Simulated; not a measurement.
# TlS seen along its three axes

TlS in the tetragonal space group P4/nmm, a = 5.021 Å and c = 3.826 Å. Cell and atoms were relaxed with PBEsol.

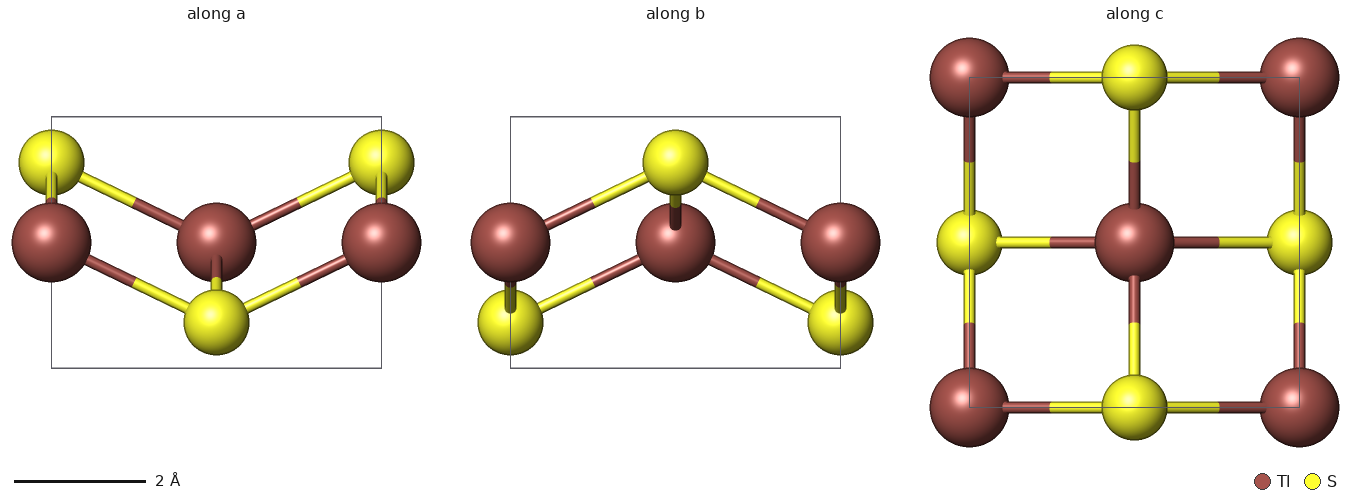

Down c the outline of the cell is a square, 5.02 Å on a side. The other two views show the cell's height c = 3.83 Å.

Atoms that lie behind one another merge in such a view: the 9 balls drawn show at 6 places down a, 6 places down b and 9 places down c.

Whether TlS takes this structure at room conditions isn't tested here.

Run time: 30 s on 4 threads of Arm Neoverse V1, shared host (cell relaxation, PBEsol, TlS, 4 atoms, k-mesh 12×8×8, cutoff 420 eV).
